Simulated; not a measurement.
# InSe: Ti on a In site, part 3 of 3

What does Ti on a In site do to the electrons of InSe (R3m host)? The defect is relaxed in a supercell and its densities are compared with the perfect crystal's.

DFT PBE, scalar-relativistic, plane waves, PAW.

### 6 Charge state +1 at the neutral geometry

The COD entry's cell or inner coordinates are ideal or old and differ from later refinements, so a difference from it is no clean test against experiment.

A uniform background compensates the charge; no finite-size correction is applied.

Input file input.yaml:

```yaml
crystal:
  lattice:
    - [-4.0, -6.928203, 0.0]
    - [12.0, -6.928203, 0.0]
    - [0.0, 2.309401, 16.88]
  atoms:
    - { symbol: Ti, position: [-0.0004793161, -0.0021887225, -0.0265731733], spin: 0.6 }
    - { symbol: In, position: [0.5057741237, -0.0042308885, 0.0071191416] }
    - { symbol: In, position: [0.2487671995, 0.255508621, 0.0048753631] }
    - { symbol: In, position: [0.3746989292, 0.1248680481, 0.5002604592] }
    - { symbol: In, position: [0.752742672, 0.2514345317, 0.0038597111] }
    - { symbol: In, position: [0.8741897858, 0.1250342176, 0.4999392197] }
    - { symbol: In, position: [0.5006100735, 0.5005240046, 0.0008648479] }
    - { symbol: In, position: [0.6247058105, 0.3739541386, 0.5004849136] }
    - { symbol: In, position: [-0.0003520007, 0.501137621, 0.0011679129] }
    - { symbol: In, position: [0.1248662268, 0.3744366295, 0.5010177431] }
    - { symbol: In, position: [0.7448817851, 0.7496012625, 0.0042254202] }
    - { symbol: In, position: [0.8753189392, 0.6248863514, 0.5006737324] }
    - { symbol: In, position: [0.254656816, 0.7505570359, 0.0044390037] }
    - { symbol: In, position: [0.374005635, 0.6249466201, 0.5009000741] }
    - { symbol: In, position: [0.12490114, 0.8746498715, 0.5003252951] }
    - { symbol: In, position: [0.6240219605, 0.8748919284, 0.5007256851] }
    - { symbol: In, position: [0.0384248321, 0.0123009089, 0.1434583891] }
    - { symbol: In, position: [0.5443103921, 0.0152107806, 0.1727224901] }
    - { symbol: In, position: [0.2929535115, 0.2632059419, 0.1703293594] }
    - { symbol: In, position: [0.4167337364, 0.1387560292, 0.6660843347] }
    - { symbol: In, position: [0.7921034985, 0.2617674759, 0.169661684] }
    - { symbol: In, position: [0.9163086543, 0.1395427203, 0.6656542634] }
    - { symbol: In, position: [0.5419188023, 0.5139446979, 0.1668444827] }
    - { symbol: In, position: [0.6665048939, 0.3882463067, 0.6662426475] }
    - { symbol: In, position: [0.0410613633, 0.5140327495, 0.1669294874] }
    - { symbol: In, position: [0.1667044584, 0.3885592595, 0.6666328832] }
    - { symbol: In, position: [0.7919118096, 0.7646032285, 0.169902919] }
    - { symbol: In, position: [0.9167233417, 0.6389663453, 0.6663064393] }
    - { symbol: In, position: [0.2896485353, 0.7652909832, 0.1700874958] }
    - { symbol: In, position: [0.4160341026, 0.6389290329, 0.666641116] }
    - { symbol: In, position: [0.1677082314, 0.888488797, 0.6660075213] }
    - { symbol: In, position: [0.6652911011, 0.888701106, 0.6663424948] }
    - { symbol: Se, position: [0.2349632888, 0.0783482208, 0.9275049012], spin: 0.2 }
    - { symbol: Se, position: [0.7334065338, 0.0750749168, 0.925342397], spin: 0.2 }
    - { symbol: Se, position: [0.4813487988, 0.3258058705, 0.9244339168] }
    - { symbol: Se, position: [0.60461673, 0.2013631949, 0.422059083] }
    - { symbol: Se, position: [0.9797720817, 0.3274310221, 0.9235767203] }
    - { symbol: Se, position: [0.1052919147, 0.2019301256, 0.422855416] }
    - { symbol: Se, position: [0.730735194, 0.5783000017, 0.9234009647] }
    - { symbol: Se, position: [0.8555887098, 0.4516434188, 0.4236619425] }
    - { symbol: Se, position: [0.2305929977, 0.578551827, 0.9239979287] }
    - { symbol: Se, position: [0.3552725293, 0.451750321, 0.4237226628] }
    - { symbol: Se, position: [0.9789561115, 0.827603402, 0.9251389413], spin: 0.2 }
    - { symbol: Se, position: [0.105158137, 0.7017884284, 0.4226431337] }
    - { symbol: Se, position: [0.4792708171, 0.8267683531, 0.9233498626] }
    - { symbol: Se, position: [0.6052078702, 0.7015898921, 0.4236597222] }
    - { symbol: Se, position: [0.3550856329, 0.9518342773, 0.4228679581] }
    - { symbol: Se, position: [0.8549853473, 0.9516064225, 0.4233583342] }
    - { symbol: Se, position: [0.2992967218, 0.1001207438, 0.2404626102] }
    - { symbol: Se, position: [0.8235030875, 0.0994101189, 0.2406120699] }
    - { symbol: Se, position: [0.5621372715, 0.3542883508, 0.2453831509] }
    - { symbol: Se, position: [0.6859661797, 0.2283329571, 0.7439665877] }
    - { symbol: Se, position: [0.0603133028, 0.3547509254, 0.2449676001] }
    - { symbol: Se, position: [0.1860792267, 0.2281936942, 0.7438489311] }
    - { symbol: Se, position: [0.8109486319, 0.6031989701, 0.245098341] }
    - { symbol: Se, position: [0.935553132, 0.4786702298, 0.7435634701] }
    - { symbol: Se, position: [0.3107233428, 0.6032812694, 0.2444557871] }
    - { symbol: Se, position: [0.4361188919, 0.4785625, 0.7437496305] }
    - { symbol: Se, position: [0.0580413412, 0.8614226772, 0.2393384992] }
    - { symbol: Se, position: [0.185575124, 0.7289986156, 0.7441744639] }
    - { symbol: Se, position: [0.5603539616, 0.8530456457, 0.2473294191] }
    - { symbol: Se, position: [0.685842741, 0.7287878181, 0.7438132836] }
    - { symbol: Se, position: [0.4356649643, 0.9790996019, 0.7441439777] }
    - { symbol: Se, position: [0.9359785871, 0.9788965838, 0.7426407312] }
magnetization:
  spin_polarized: true
total_charge: 1
basis:
  ecutwfc: 420
  fft_grid_basis: typed
kpoints:
  mp_grid: { grid: [2, 1, 1] }
hamiltonian:
  xc: pbe
  pseudopotentials: { kind: paw }
scf:
  occupations: { method: gaussian, width: 0.05 }
output:
  forces: true
  stress: false
  eigenvalues: true
  bader: true
  write_density: true
  volumetric_format: npy
  populations: true
```

The run is started by

```sh
$ dft run input.yaml --threads 8 --pin off --max-ram 16384MiB --backend cpu --events-out ev --progress --plain --runs-dir out
```

Output, cut to the lines that bear on the results:

```text
Warning: RAYON_NUM_THREADS=8 ignored (pool sized by the plan → 8); use --threads N
[...]
Pseudopotentials: kind: paw
Pseudopotential: Ti, paw, valence charge 12, recommended cutoff 420 eV (normal), Ti.paw
Pseudopotential: In, paw, valence charge 13, recommended cutoff 420 eV (normal), In.paw
Pseudopotential: Se, paw, valence charge 16, recommended cutoff 420 eV (normal), Se.paw
Functional definition: PBE
[...]
Crystal: 64 atoms, lattice volume = 1871.169 Å³
[...]
WARN: the starting moments were not kept: the SCF closed with an absolute magnetisation of 1.9e-5 μB, where they sum to 1.2 μB in size (4 sites). That is at most 0.1 of that sum. Measured as dr2_m measures the in/out step, that magnetisation stands 3.8e-11 eV from none, at or under the [...]
    50     Se     -0.6630     0.0018     0.0000
    51     Se     -0.6932     0.0018     0.0000
    52     Se     -0.6679     0.0018     0.0000
    53     Se     -0.6932     0.0018     0.0000
    54     Se     -0.6666     0.0018     0.0000
    55     Se     -0.6907     0.0018     0.0000
    56     Se     -0.6689     0.0018     0.0000
    57     Se     -0.6900     0.0018     0.0000
    58     Se     -0.6607     0.0016     0.0000
    59     Se     -0.6931     0.0018     0.0000
    60     Se     -0.6571     0.0018     0.0000
    61     Se     -0.6935     0.0018     0.0000
    62     Se     -0.6963     0.0018     0.0000
    63     Se     -0.7203     0.0018     0.0000
  estimated error of the sums over rays = 5.6e-4 e
```

Wall time 7.2 min (8 threads of Arm Neoverse N1, shared host); peak memory 9.7 GiB.

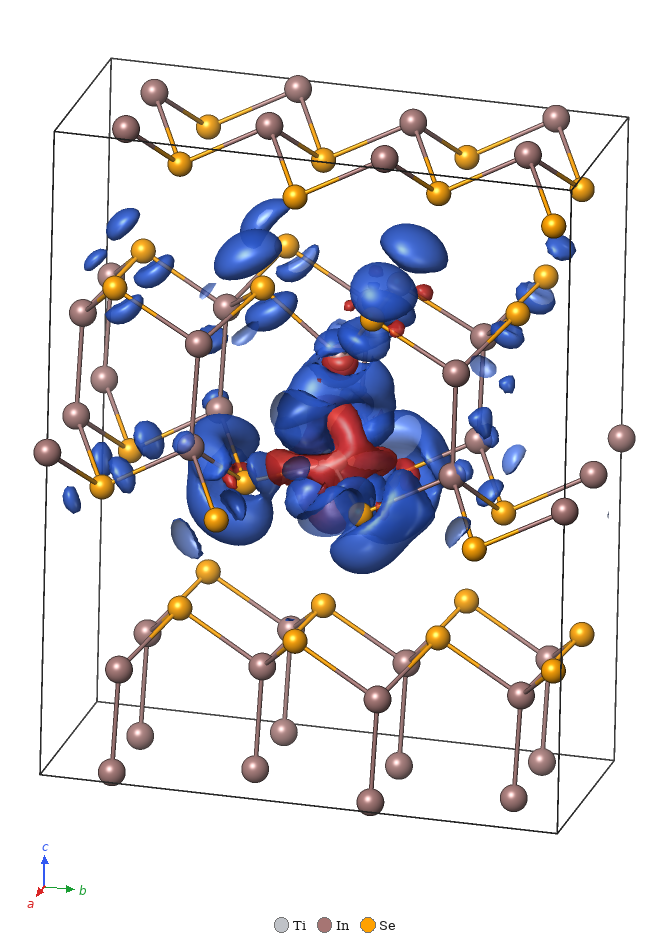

Change of density from the neutral defect, for each electron removed, positive where the hole sits: blue surfaces at +0.003 and red ones at −0.003 1/Å³, in the supercell (defect at the centre) seen slightly off an axis.

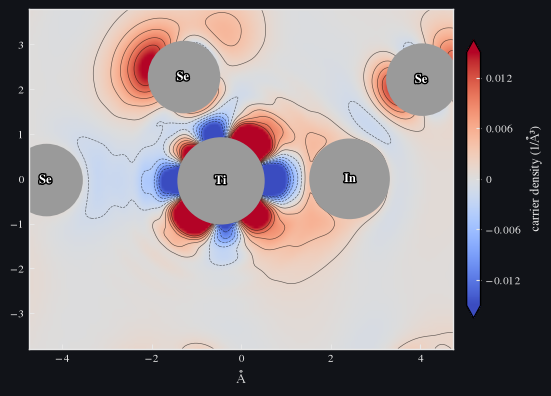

The same field as a map on a plane through the defect site (centre) and two of its neighbours, with grey discs over the atomic cores.

> Where does the charge come from or go?

The hole is partly localised: about 25 % lies on the atoms within 3.2 Å of the site, which are 10 % of all atoms; the largest shares are on the Ti atom at the site (under 10 %) and one Se atom 2.6 Å from the site (under 10 %). The moment goes from 0.9 to 0.0 μB.

### 7 Summary of results

What follows sums up all 3 parts.

```
                                quantity                                    value
gap of the perfect supercell on its mesh                                  0.44 eV
                          neutral defect  moment 0.89 μB, largest force 0.03 eV/Å
                               charge +1  moment 0.00 μB, largest force 0.66 eV/Å
```

In words: The supercell carries 0.9 μB. The unpaired spin is localised: about 85 % lies on the atoms within 3.2 Å of the site, which are 10 % of all atoms; mostly on the Ti atom at the site (75 %). The state is partly localised: about 55 % lies on the atoms within 3.2 Å of the site, which are 10 % of all atoms; the largest shares are on the Ti atom at the site (40 %). Its character is Ti 3d (45 %), Se 4p (15 %) and In 5s (15 %). The hole is partly localised: about 25 % lies on the atoms within 3.2 Å of the site, which are 10 % of all atoms; the largest shares are on the Ti atom at the site (under 10 %) and one Se atom 2.6 Å from the site (under 10 %). The moment goes from 0.9 to 0.0 μB. In a cell this small the defect feels its images, so levels broaden into bands. A semilocal functional narrows the host's gap and tends to spread defect states.

Spin-orbit coupling is left out, though the cell holds In; it can move the gap.
